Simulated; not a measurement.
# MoPt2: one candidate structure, part 3 of 3

Where does MoPt2 go from the start given, structure reported for this formula (Immm, No. 71)?

DFT r2SCAN, scalar-relativistic, plane waves, PAW.

## Step 4: The relaxation

input.yaml

```yaml
crystal:
  lattice:
    - [-1.3813133926, 1.9757707037, 4.154659181]
    - [1.3813133926, -1.9757707037, 4.154659181]
    - [1.3813133926, 1.9757707037, -4.154659181]
  atoms:
    - { symbol: Mo, position: [0.0, 0.0, 0.0] }
    - { symbol: Pt, position: [0.3367541054, 0.3367541054, 0.0] }
    - { symbol: Pt, position: [0.6632458946, 0.6632458946, 0.0] }
basis:
  ecutwfc: 500
kpoints:
  mp_grid: { grid: [20, 20, 20] }
hamiltonian:
  xc: r2scan
scf:
  occupations: { method: gaussian, width: 0.1 }
output:
  forces: true
  stress: true
  eigenvalues: true
  write_density: true
  write_potential: true
  elf: true
  volumetric_format: npy
relax:
  adjacent_minimum: "off"
  f_tol: 0.01
  max_steps: 80
  cell: { stress_tol: 0.05 }
```

Command:

```sh
dft run input.yaml --threads 4 --pin off --max-ram 8192MiB --backend cpu --events-out ev --progress --plain --runs-dir out
```

The log of the run:

```text
Warning: RAYON_NUM_THREADS=4 ignored (pool sized by the plan → 4); use --threads N
Engine: dft, x86_64-unknown-linux-gnu
Pseudopotentials: kind: paw
Pseudopotential: Mo, paw, valence charge 14, recommended cutoff 500 eV (meta_gga), Mo.paw
Pseudopotential: Pt, paw, valence charge 18, recommended cutoff 500 eV (meta_gga), Pt.paw
Functional definition: r2SCAN
  parameter k0 = 0.174
  parameter k1 = 0.065
  parameter a1 = 4.9479
  exchange = r2scan_x(k0 = k0, k1 = k1, a1 = a1)
  correlation = r2scan_c
Crystal: 3 atoms, lattice volume = 45.355 Å³
Basis set: ecut = 500 eV, 1133 PW (Γ), exchange–correlation on 144×144×144 points (64 copies of the dense FFT grid, shifted against one another)
Bands: 30, of which v1, the nominal top of the filled ones, is band 25 counted from 1 (24 counted from 0)
Symmetry: 8 space group operations
Space group: Immm (ITA 71), of the structure as read, at distance tolerance 3.6e-5 Å
k-points: 1166 of 8000
Non-local potential: Mo, projectors of the file, l = 0: 3, l = 1: 2, l = 2: 2, l = 3: 1
Non-local potential: Pt, projectors of the file, l = 0: 3, l = 1: 2, l = 2: 2, l = 3: 1
PAW form: soft (Blöchl's): semilocal exchange-correlation on the pseudo side does not see the compensation charge
PAW frozen core: Mo, regenerated for the run's functional (the file was generated under x = pbe(κ = 0.804, μ = 0.2195149727645171), c = pbe(β = 0.06672455060314922))
PAW frozen core: Pt, regenerated for the run's functional (the file was generated under x = pbe(κ = 0.804, μ = 0.2195149727645171), c = pbe(β = 0.06672455060314922))
PAW one-centre angular grid: Mo, 590 points (default); XC on 160 Gauss nodes
PAW one-centre angular grid: Pt, 590 points (default); XC on 160 Gauss nodes
Initial density: superposition of atomic densities (neutral atoms: chi_scale 0, normalization atom), corrected by the library's trained network
Initial wavefunctions: pseudopotential atomic-orbital guess
Functional: x = r2scan, c = r2scan; τ floored in thin density (d = 2e-4 eV/Å³)
SCF iter   1: F=—  HF=-30042.373502 eV  |F-HF|=—  |Δ(HF+E_count)|=         —  Δρ=2.50e-2  dr2=5.41e-1  dr2_τ=9.19e-2  ethr=1.77e-3  ⟨swp⟩=5.6  Hψ=133223  notcnv=0
preconditioner: auto → Kerker (q_TF=auto, 2.773 Å⁻¹)  [metal: Δε(μ)=0.003 eV  Ē_g=6.715 eV  σ=0.100 eV  W_gap=0.02  n_scr=14 (ndim 8)  ℏωp=28.1 eV  f_vac=0.000  D(μ)=1.82/eV (n_scr^D=10)]
SCF iter   2: F=—  HF=-30042.335339 eV  |F-HF|=—  |Δ(HF+E_count)|=   3.82e-2  Δρ=7.67e-3  dr2=3.26e-2  dr2_τ=3.88e-2  ethr=1.08e-3  ⟨swp⟩=2.0  Hψ=49232  notcnv=0  defer=593
SCF iter   3: F=—  HF=-30042.337888 eV  |F-HF|=—  |Δ(HF+E_count)|=   2.55e-3  Δρ=3.40e-3  dr2=1.62e-3  dr2_τ=2.09e-4  ethr=6.53e-5  ⟨swp⟩=2.1  Hψ=42690  notcnv=0  defer=593
SCF iter   4: F=—  HF=-30042.339128 eV  |F-HF|=—  |Δ(HF+E_count)|=   1.24e-3  Δρ=3.65e-4  dr2=6.14e-5  dr2_τ=1.86e-5  ethr=3.24e-6  ⟨swp⟩=2.0  Hψ=50085  notcnv=0  defer=593
SCF iter   5: F=—  HF=-30042.339150 eV  |F-HF|=—  |Δ(HF+E_count)|=   2.21e-5  Δρ=1.48e-4  dr2=1.11e-5  dr2_τ=1.14e-6  ethr=1.23e-7  ⟨swp⟩=2.4  Hψ=53219  notcnv=0  defer=593
SCF iter   6: F=—  HF=-30042.339155 eV  |F-HF|=—  |Δ(HF+E_count)|=   4.89e-6  Δρ=4.19e-5  dr2=7.97e-7  dr2_τ=4.35e-8  ethr=2.23e-8  ⟨swp⟩=2.0  Hψ=49030  notcnv=0  defer=593
SCF iter   7: F=-30042.339156 eV  HF=-30042.339156 eV  |F-HF|=5.99e-8  |Δ(HF+E_count)|=   7.46e-7  Δρ=1.29e-5  dr2=6.95e-8  dr2_τ=4.08e-9  ethr=2.00e-10  ⟨swp⟩=11.3  Hψ=240567  notcnv=0
SCF 1 converged in 7 iterations: F = -30042.339156 eV  dr2 = 6.95e-8
relax step   1: F+E_penalty+E_count = -30042.33915562 eV  Δ(F+E_penalty+E_count) = +0.000e0 eV  max|allowed force component| = 7.588e-3 eV/Å  Δτ_max = 0.0000 Å  P = -0.214 GPa  Ω = 45.355 Å³  (7 SCF iters, dr2 threshold 1.00e-7 eV, accepted)
Crystal: 3 atoms, lattice volume = 45.251 Å³
Basis set: ecut = 500 eV, 1137 PW (Γ), exchange–correlation on 144×144×144 points (64 copies of the dense FFT grid, shifted against one another)
Initial density: handed on by an earlier stage of this run
Initial wavefunctions: those handed on with the density
iter 1 solved again at ethr=6.62e-7 eV; its pass at ethr=3.10e-3 eV (dr2=3.31e-4 eV) is discarded
SCF iter   1: F=—  HF=-30042.338015 eV  |F-HF|=—  |Δ(HF+E_count)|=         —  Δρ=6.87e-4  dr2=3.19e-4  dr2_τ=1.51e-3  ethr=6.62e-7  ⟨swp⟩=2.7  Hψ=158926  notcnv=0
preconditioner: auto → Kerker (q_TF=auto, 2.774 Å⁻¹)  [metal: Δε(μ)=0.006 eV  Ē_g=6.599 eV  σ=0.100 eV  W_gap=0.04  n_scr=14 (ndim 8)  ℏωp=28.1 eV  f_vac=0.000  D(μ)=1.79/eV (n_scr^D=10)]
SCF iter   2: F=—  HF=-30042.339165 eV  |F-HF|=—  |Δ(HF+E_count)|=   1.15e-3  Δρ=3.13e-4  dr2=3.11e-5  dr2_τ=2.35e-5  ethr=6.37e-7  ⟨swp⟩=2.0  Hψ=57598  notcnv=0
SCF iter   3: F=—  HF=-30042.339168 eV  |F-HF|=—  |Δ(HF+E_count)|=   2.71e-6  Δρ=1.86e-4  dr2=6.82e-6  dr2_τ=6.08e-7  ethr=6.23e-8  ⟨swp⟩=1.0  Hψ=34994  notcnv=0
SCF iter   4: F=—  HF=-30042.339170 eV  |F-HF|=—  |Δ(HF+E_count)|=   2.26e-6  Δρ=3.42e-5  dr2=5.36e-7  dr2_τ=1.70e-7  ethr=1.36e-8  ⟨swp⟩=2.1  Hψ=52623  notcnv=0
SCF iter   5: F=-30042.339170 eV  HF=-30042.339170 eV  |F-HF|=5.42e-8  |Δ(HF+E_count)|=   3.86e-8  Δρ=1.68e-5  dr2=1.28e-7  dr2_τ=1.01e-8  ethr=6.00e-10  ⟨swp⟩=8.1  Hψ=211464  notcnv=0
SCF 2 converged in 5 iterations: F = -30042.339170 eV  dr2 = 1.28e-7
relax step   2: F+E_penalty+E_count = -30042.33916998 eV  Δ(F+E_penalty+E_count) = -1.437e-5 eV  max|allowed force component| = 9.654e-3 eV/Å  Δτ_max = 0.0008 Å  P = +0.435 GPa  Ω = 45.251 Å³  energy of the carried Pulay correction = +4.975e-5 eV  (5 SCF iters, dr2 threshold 3.00e-7 eV, rejected (line search))
Crystal: 3 atoms, lattice volume = 45.323 Å³
iter 1 solved again at ethr=2.47e-7 eV; its pass at ethr=3.10e-3 eV (dr2=1.24e-4 eV) is discarded
SCF iter   1: F=—  HF=-30042.338932 eV  |F-HF|=—  |Δ(HF+E_count)|=         —  Δρ=4.03e-4  dr2=1.28e-4  dr2_τ=4.12e-4  ethr=2.47e-7  ⟨swp⟩=2.2  Hψ=151649  notcnv=0
preconditioner: auto → Kerker (q_TF=auto, 2.773 Å⁻¹)  [metal: Δε(μ)=0.000 eV  Ē_g=6.587 eV  σ=0.100 eV  W_gap=0.00  n_scr=14 (ndim 8)  ℏωp=28.1 eV  f_vac=0.000  D(μ)=1.80/eV (n_scr^D=10)]
SCF iter   2: F=—  HF=-30042.339287 eV  |F-HF|=—  |Δ(HF+E_count)|=   3.55e-4  Δρ=1.79e-4  dr2=1.34e-5  dr2_τ=1.02e-5  ethr=2.47e-7  ⟨swp⟩=2.0  Hψ=55109  notcnv=0
SCF iter   3: F=—  HF=-30042.339284 eV  |F-HF|=—  |Δ(HF+E_count)|=   3.26e-6  Δρ=9.35e-5  dr2=2.11e-6  dr2_τ=2.00e-7  ethr=2.68e-8  ⟨swp⟩=1.0  Hψ=34996  notcnv=0
SCF iter   4: F=—  HF=-30042.339286 eV  |F-HF|=—  |Δ(HF+E_count)|=   2.14e-6  Δρ=2.71e-5  dr2=3.75e-7  dr2_τ=8.07e-8  ethr=4.21e-9  ⟨swp⟩=2.0  Hψ=58854  notcnv=0
SCF iter   5: F=—  HF=-30042.339286 eV  |F-HF|=—  |Δ(HF+E_count)|=   5.32e-8  Δρ=1.11e-5  dr2=6.50e-8  dr2_τ=5.00e-9  ethr=7.51e-10  ⟨swp⟩=2.4  Hψ=56533  notcnv=0
SCF iter   6: F=—  HF=-30042.339286 eV  |F-HF|=—  |Δ(HF+E_count)|=   8.93e-9  Δρ=1.93e-6  dr2=1.58e-9  dr2_τ=1.16e-10  ethr=1.30e-10  ⟨swp⟩=2.0  Hψ=49879  notcnv=0
SCF iter   7: F=—  HF=-30042.339286 eV  |F-HF|=—  |Δ(HF+E_count)|=  5.17e-10  Δρ=4.38e-7  dr2=7.04e-11  dr2_τ=6.77e-12  ethr=3.15e-12  ⟨swp⟩=2.0  Hψ=50715  notcnv=0
SCF iter   8: F=-30042.339286 eV  HF=-30042.339286 eV  |F-HF|=7.28e-12  |Δ(HF+E_count)|=  5.09e-11  Δρ=1.53e-7  dr2=1.24e-11  dr2_τ=1.11e-12  ethr=1.00e-12  ⟨swp⟩=5.9  Hψ=152327  notcnv=0
SCF 3 converged in 8 iterations: F = -30042.339286 eV  dr2 = 1.24e-11
relax step   3: F+E_penalty+E_count = -30042.33928581 eV  Δ(F+E_penalty+E_count) = -1.302e-4 eV  max|allowed force component| = 6.687e-4 eV/Å  Δτ_max = 0.0004 Å  P = -0.025 GPa  Ω = 45.323 Å³  energy of the carried Pulay correction = +1.459e-5 eV  (8 SCF iters, accepted)
Initial wavefunctions: pseudopotential atomic-orbital guess (no wavefunctions were taken with the density)
iter 1 solved again at ethr=3.76e-8 eV; its pass at ethr=3.10e-3 eV (dr2=1.88e-5 eV) is discarded
SCF iter   1: F=—  HF=-30042.339272 eV  |F-HF|=—  |Δ(HF+E_count)|=         —  Δρ=1.69e-5  dr2=3.31e-9  dr2_τ=1.30e-8  ethr=3.76e-8  ⟨swp⟩=4.1  Hψ=230428  notcnv=0
preconditioner: auto → Kerker (q_TF=auto, 2.773 Å⁻¹)  [metal: Δε(μ)=0.001 eV  Ē_g=6.586 eV  σ=0.100 eV  W_gap=0.01  n_scr=14 (ndim 8)  ℏωp=28.1 eV  f_vac=0.000  D(μ)=1.80/eV (n_scr^D=10)]
SCF iter   2: F=—  HF=-30042.339272 eV  |F-HF|=—  |Δ(HF+E_count)|=   3.05e-7  Δρ=8.59e-6  dr2=9.42e-10  dr2_τ=1.06e-8  ethr=6.62e-12  ⟨swp⟩=3.0  Hψ=71394  notcnv=0
SCF iter   3: F=—  HF=-30042.339272 eV  |F-HF|=—  |Δ(HF+E_count)|=   1.75e-7  Δρ=1.13e-6  dr2=5.68e-10  dr2_τ=2.23e-10  ethr=1.88e-12  ⟨swp⟩=2.0  Hψ=50374  notcnv=0
SCF iter   4: F=-30042.339272 eV  HF=-30042.339272 eV  |F-HF|=2.91e-11  |Δ(HF+E_count)|=   1.18e-9  Δρ=2.59e-7  dr2=1.64e-11  dr2_τ=1.54e-11  ethr=1.00e-12  ⟨swp⟩=5.0  Hψ=161179  notcnv=0
SCF 4 converged in 4 iterations: F = -30042.339272 eV  dr2 = 1.64e-11
relax step   4: F+E_penalty+E_count = -30042.33927200 eV  Δ(F+E_penalty+E_count) = +1.381e-5 eV  max|allowed force component| = 6.667e-4 eV/Å  Δτ_max = 0.0000 Å  P = -0.025 GPa  Ω = 45.323 Å³  stress off target by 3.31e-2 GPa  SCF on the basis re-selected at this cell (its energy is not comparable with the rows above)  (4 SCF iters)
basis re-selected at this cell: Δ(F+E_penalty+E_count) = +1.381e-5 eV, ΔP = -0.000 GPa vs the last step (what re-selecting the basis moved, of the pressure what is left beyond the Pulay correction that the steps carried, after the strain that the cell walked since its last selection, with what the two solves' SCF thresholds leave and, on support functions, any second-order correction that the steps lacked; it is no measure of the basis error at this ecutwfc). This SCF's stress stands 3.31e-2 GPa from its target on what of the cell is left free (relax.cell.stress_tol is 5.00e-2 GPa) and its largest allowed force component is 6.67e-4 eV/Å (relax.f_tol is 1.00e-2 eV/Å): within both
SCF converged after 4 iterations
Free energy (F): -30042.339272 eV
Harris-Foulkes:  -30042.339272 eV  (|F-HF|=2.91e-11)
Internal energy: -30042.330277 eV  (E = F + TS)
E sigma→0 (E₀):  -30042.334774 eV
Entropy (-TS):   -0.008995 eV (-2.998 meV/atom)
Fermi energy:    23.028539 eV
--- Per-component energies (eV) ---
  E_band       = -361.728380
  E_kinetic    = 1716.439725
  E_local      = -3772.749057  (includes V_loc(G=0)·N_el)
  E_nonlocal   = 542.947120
  E_hartree    = 1382.429091
  E_xc         = -680.614999
  E_vxc        = -934.343034  (∫ρ·V_xc dr)
  E_paw        = -22176.122370  (= ΣΔE_a)
  E_vpaw       = -739.310669  (= ΣTr[D̂ρ^β])
  E_aug_tail   = 0.000303  (compensation charges beyond the density's cutoff)
  E_vtau       = 60.428794  (kinetic-family band-sum trace: ∫τ·v_τ [+ j·A + Jᵃ·Aᵃ] dr)
  E_ewald      = -7053.975897
  E_core_change = -0.684193  (= ΣΔE_core)
  E_smearing   = -0.008995  (= −TS)
  E_closure    = -0.000000  (closes the sum)
  Σ components = -30042.339272   (vs F -30042.339272, Δ=0.00e0)
--- Forces (eV/Å), atoms counted from 1 ---
  atom   1  Mo     0.00000000     0.00000000    -0.00000000
  atom   2  Pt    -0.00000000     0.00000000     0.00066667
  atom   3  Pt     0.00000000    -0.00000000    -0.00066667
  max |Σ_I F_I| component: 1.08e-19 eV/Å
--- Stress (GPa, compression-positive) ---
       -0.016658      -0.000000       0.000000
       -0.000000      -0.033121      -0.000000
        0.000000      -0.000000      -0.025468
  P = ⅓ Tr σ = -0.0251 GPa (-0.251 kbar)
--- Band table (eV; the first three rows and the last of 1166) ---
  k-point 0: bands = ["-78.0004", "-77.9708", "-40.5108", "-31.7624", "-31.7087", "-31.5199", "-31.5045", "-31.4569", "-31.3921", "-13.8911", "-13.8350", "-13.2726", "12.8784", "16.5561", "17.3437", "17.8018", "18.1551", "18.6924", "18.9076", "19.2469", "19.9343", "20.5382", "20.8375", "20.8620", "21.7926", "22.1480", "24.1246", "25.0855", "27.4300", "29.8721"]
  k-point 1: bands = ["-77.9998", "-77.9707", "-40.5082", "-31.7618", "-31.7067", "-31.5208", "-31.5063", "-31.4605", "-31.3999", "-13.8884", "-13.8333", "-13.2961", "12.9861", "16.6269", "17.4008", "17.7923", "18.0976", "18.6876", "18.8185", "19.2423", "19.9814", "20.5530", "20.5549", "20.8327", "22.0843", "22.1697", "24.0565", "25.0928", "27.6408", "29.9300"]
  k-point 2: bands = ["-77.9981", "-77.9705", "-40.5007", "-31.7602", "-31.7006", "-31.5237", "-31.5143", "-31.4683", "-31.4221", "-13.8806", "-13.8284", "-13.3636", "13.2995", "16.8314", "17.5523", "17.7498", "17.9106", "18.6562", "18.6835", "19.1720", "20.0779", "20.1221", "20.6531", "20.8243", "22.2283", "22.4804", "23.9016", "25.0723", "28.2222", "30.0947"]
  k-point 1165: bands = ["-77.9917", "-77.9795", "-40.5127", "-31.7284", "-31.6708", "-31.5917", "-31.5001", "-31.4719", "-31.3771", "-13.9037", "-13.8314", "-13.2715", "15.0197", "15.4273", "15.9944", "16.5113", "17.6797", "18.8666", "18.9884", "19.8344", "19.9106", "20.8337", "20.8575", "21.1889", "22.1144", "24.6300", "24.6878", "24.9291", "25.0668", "25.4383"]
--- Relaxed structure (3 steps of the walk, 2 accepted, 1 SCFs on fresh bases) ---
  F+E_penalty+E_count = -30042.33927200 eV   max|allowed force component| = 6.667e-4 eV/Å   (the final SCF, on the basis selected at the relaxed cell)
  cell:  # Å, volume = 45.3230 Å³
    - [-1.379385985497327, 1.9776658606465076, 4.153553837743445]
    - [1.379385985497327, -1.9776658606465076, 4.153553837743445]
    - [1.379385985497327, 1.9776658606465076, -4.153553837743445]
  atoms:
    - { symbol: Mo, position: [-1.9563168926763286e-36, -6.361714773016655e-36, -5.420787480786588e-36] }
    - { symbol: Pt, position: [0.3367003963743269, 0.3367003963743269, 1.024963810597405e-19] }
    - { symbol: Pt, position: [0.663299603625673, 0.663299603625673, 1.7528438917956558e-19] }
```

It took 2.6 min on 4 threads of an x86-64 CPU, shared host; peak memory 1.9 GiB.

The steps of the relaxation:

| step | energy from step 1 (eV/cell) | largest force component (eV/Å) | pressure (GPa) | volume (Å³) |
| --- | --- | --- | --- | --- |
| 1 | 0.0000 | 0.0076 | -0.21 | 45.35 |
| 2 | 0.0000 | 0.0097 | 0.43 | 45.25 |
| 3 | -0.0001 | 0.0007 | -0.02 | 45.32 |
| 4 | -0.0001 | 0.0007 | -0.03 | 45.32 |

Step 1 is the start. Step 4 repeats the geometry before it on a plane-wave basis chosen anew for that cell, so its energy need not be comparable with the rows above. Step 2 was tried and not accepted.

Lengths and angles in the start's conventional setting:

|  | before | after | change |
| --- | --- | --- | --- |
| a (Å) | 2.763 | 2.759 | -0.1 % |
| b (Å) | 3.952 | 3.955 | +0.1 % |
| c (Å) | 8.309 | 8.307 | 0.0 % |
| volume (Å³/atom) | 15.12 | 15.11 | -0.1 % |
| shortest distance (Å) | 2.713 | 2.713 | 0.0 % |
| space group (0.01 Å) | Immm | Immm | same |

Forces and stress were held to the start's 8 operations: a distortion of lower symmetry was not tested.

The maps below are laid out on this run's own conventional cell (a, b, c = 2.759, 3.955, 8.307 Å).

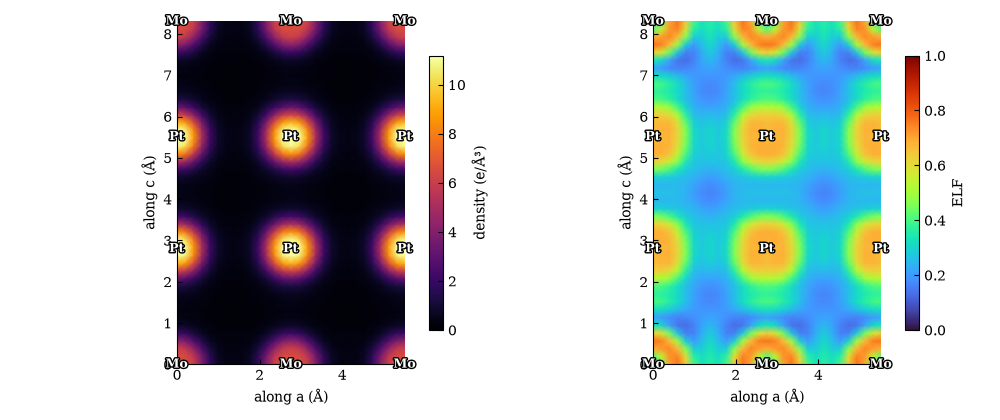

Density (left) and ELF (right) in a lattice plane of the grid's cell (edges 2.76 and 8.31 Å, at 0.000 of the third edge), which holds Mo and Pt. Only atoms in the plane are labelled. Both are smooth fields of the valence electrons: close to the nuclei they are not physical.

## Step 5: Results

What follows sums up all 3 parts. Changes of volume or cell count from the first structure of part 1.

Formation energies count from the elements, computed with the same settings in runs not shown here.

| quantity | value |
| --- | --- |
| cell (conventional) | a = 2.759 Å, b = 3.955 Å, c = 8.307 Å, α = 90.00°, β = 90.00°, γ = 90.00° |
| space group | Immm (No. 71) |
| volume | 15.11 Å³/atom |
| gap on the mesh | none (metal) |
| formation energy from the elements | -0.385 eV/atom |

What this shows: The space group stayed Immm, and from the first guess the volume went from 14.77 to 15.11 Å³/atom. With -0.38 eV/atom it lies under the elements, which doesn't yet make it stable against other compounds of them. The runs treat Pt without spin-orbit coupling.
